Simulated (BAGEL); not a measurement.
**ClF (chlorine monofluoride): B3LYP/6-31G(d) (density fitting with cc-pvqz-jkfit, spherical functions)**

Aim: the energy change on altering one bond length of ClF (chlorine monofluoride) at B3LYP/6-31G* (density fitting with cc-pvqz-jkfit, spherical functions), from 2 runs. 

The results are computed with BAGEL 1.2.2.

7 further runs of the same task are left out: 2 that didn't finish, 5 set aside as unsound or not needed.

**The experiment to reproduce.**

NIST CCCBDB quotes, for the gas: dipole moment 0.88 D.

How close the calculation comes is told below.

## 1. The system as given

ClF: 2 atoms, total charge 0, spin state singlet. SMILES: `FCl`. The coordinates come from a PBE0-D4/def2-TZVP relaxation.

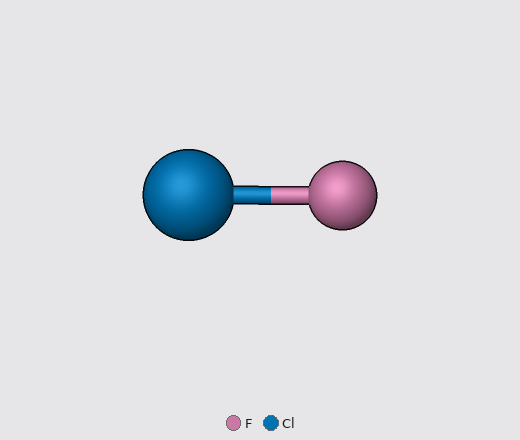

The structure, seen from a chosen angle (fluorine pink, chlorine blue).

## 2. The energy at B3LYP/6-31G(d) (density fitting with cc-pvqz-jkfit, spherical functions)

Input file input.json:

```json
{ "bagel" : [

{
  "title" : "molecule",
  "basis" : "6-31gs.json",
  "df_basis" : "cc-pvqz-jkfit",
  "angstrom" : true,
  "geometry" : [
    { "atom" : "F", "xyz" : [       0.000000,       0.000000,       0.031290 ] },
    { "atom" : "Cl", "xyz" : [       0.000000,       0.000000,       1.650960 ] }
  ]
},

{
  "title" : "ks",
  "xc_func" : "b3lyp"
},

{
  "title" : "print",
  "file" : "orbitals.molden",
  "orbitals" : true
}

]}
```

The basis set 6-31G* is read from a file made from the Basis Set Exchange's data (not shown).

On the command line:

```console
BAGEL_NUM_THREADS=1 BAGEL input.json > input.out
```

What it wrote:

```text
* using 1 threads per process

  ===============================================================
  ===============================================================

  *** Geometry ***

  { "atom" : "F", "xyz" : [      0.000000,      0.000000,      0.059130 ] },
  { "atom" : "Cl", "xyz" : [      0.000000,      0.000000,      3.119862 ] },

  Number of auxiliary basis functions:      254

  Since a DF basis is specified, we compute 2- and 3-index integrals:
    o Being stored without compression. Storage requirement is 0.002 GB

  Number of basis functions:       32
  Number of electrons      :       26

    * METHOD: MOLECULE                             0.03

  *** Kohn-Sham DFT ***

    * Removing 1636 points whose weight is below 1.00e-10
    * Grid points: 28176

  === Nuclear Repulsion ===
    49.9880304213

       - DIIS with orbital gradients will be used.

  === KS iteration (b3lyp / 6-31gs.json) ===
      0       -551.57584594          0.19948971           0.02
      1       -556.00363512          0.19516077           0.02
      2       -558.34403657          0.11932377           0.02
      3       -559.71829959          0.04838808           0.02
      4       -559.90588818          0.01862434           0.02
      5       -559.93617673          0.00306024           0.02
      6       -559.93717076          0.00044328           0.02
      7       -559.93719188          0.00004268           0.02
      8       -559.93719224          0.00001257           0.02
      9       -559.93719227          0.00000044           0.02
     10       -559.93719227          0.00000005           0.02
     11       -559.93719227          0.00000001           0.02
    * SCF iteration converged.

    * Permanent dipole moment:
           (   -0.000000,    -0.000000,    -0.351405) a.u.

    * METHOD: KS                                   0.32

    * METHOD: PRINT                                0.00

  ===============================================================
```

Run time: 0.48 s. Hardware: 1 thread of Arm Neoverse V2, shared host.

## 3. The distorted shape at the same level

Input file input.json:

```json
{ "bagel" : [

{
  "title" : "molecule",
  "basis" : "6-31gs.json",
  "df_basis" : "cc-pvqz-jkfit",
  "angstrom" : "true",
  "geometry" : [
    { "atom" : "F", "xyz" : [    0.000000,    0.000000,   -0.454640 ] },
    { "atom" : "Cl", "xyz" : [    0.000000,    0.000000,    1.650960 ] }
  ]
},
{ "title" : "ks", "xc_func" : "b3lyp" },
{ "title" : "print", "file" : "orbitals.molden", "orbitals" : "true" }

]}
```

The basis set 6-31G* is read from a file made from the Basis Set Exchange's data (not shown).

On the command line:

```console
BAGEL_NUM_THREADS=1 BAGEL input.json > input.out
```

What it wrote:

```text
* using 1 threads per process

  ===============================================================
  ===============================================================

  *** Geometry ***

  { "atom" : "F", "xyz" : [      0.000000,      0.000000,     -0.859145 ] },
  { "atom" : "Cl", "xyz" : [      0.000000,      0.000000,      3.119862 ] },

  Number of auxiliary basis functions:      254

  Since a DF basis is specified, we compute 2- and 3-index integrals:
    o Being stored without compression. Storage requirement is 0.002 GB

  Number of basis functions:       32
  Number of electrons      :       26

    * METHOD: MOLECULE                             0.03

  *** Kohn-Sham DFT ***

    * Removing 1285 points whose weight is below 1.00e-10
    * Grid points: 28527

  === Nuclear Repulsion ===
    38.4518014972

       - DIIS with orbital gradients will be used.

  === KS iteration (b3lyp / 6-31gs.json) ===
      0       -552.66819500          0.17169297           0.03
      1       -556.73212579          0.14585153           0.03
      2       -558.18853142          0.08973391           0.03
      3       -559.21288080          0.07015712           0.03
      4       -559.83660081          0.02378600           0.03
      5       -559.88756499          0.00357053           0.03
      6       -559.88893275          0.00253363           0.03
      7       -559.88959675          0.00038109           0.03
      8       -559.88961498          0.00007803           0.03
      9       -559.88961549          0.00000762           0.03
     10       -559.88961550          0.00000023           0.03
     11       -559.88961550          0.00000004           0.03
     12       -559.88961550          0.00000000           0.03
    * SCF iteration converged.

    * Permanent dipole moment:
           (    0.000000,     0.000000,    -0.572042) a.u.

    * METHOD: KS                                   0.37

    * METHOD: PRINT                                0.00

  ===============================================================
```

Wall time 0.54 s (1 thread of Arm Neoverse V2, shared host).

## 4. Summary of results

At B3LYP/6-31G* (density fitting with cc-pvqz-jkfit, spherical functions):

```
                                                          quantity          value
                                         first shape: total energy  -559.93719 Eh
                                        first shape: dipole moment         0.89 D
                                          first shape: HOMO energy       -8.80 eV
                                          first shape: LUMO energy       -2.81 eV
                                        first shape: HOMO–LUMO gap        5.98 eV
                                     distorted shape: total energy  -559.88962 Eh
                                    distorted shape: dipole moment         1.45 D
                                      distorted shape: HOMO energy       -9.85 eV
                                      distorted shape: LUMO energy       -6.66 eV
                                    distorted shape: HOMO–LUMO gap        3.19 eV
energy change with the F1–Cl2 bond stretched from 1.620 to 2.106 Å       1.295 eV
```

**Reading.** With the F1–Cl2 bond stretched from 1.620 to 2.106 Å the energy rises by 1.29 eV (30 kcal/mol). The first shape isn't relaxed at this level, so the change isn't measured from a minimum. The measured dipole moment is 0.88 D (NIST CCCBDB); the computed value is 0.01 D (1.5 %) too high.
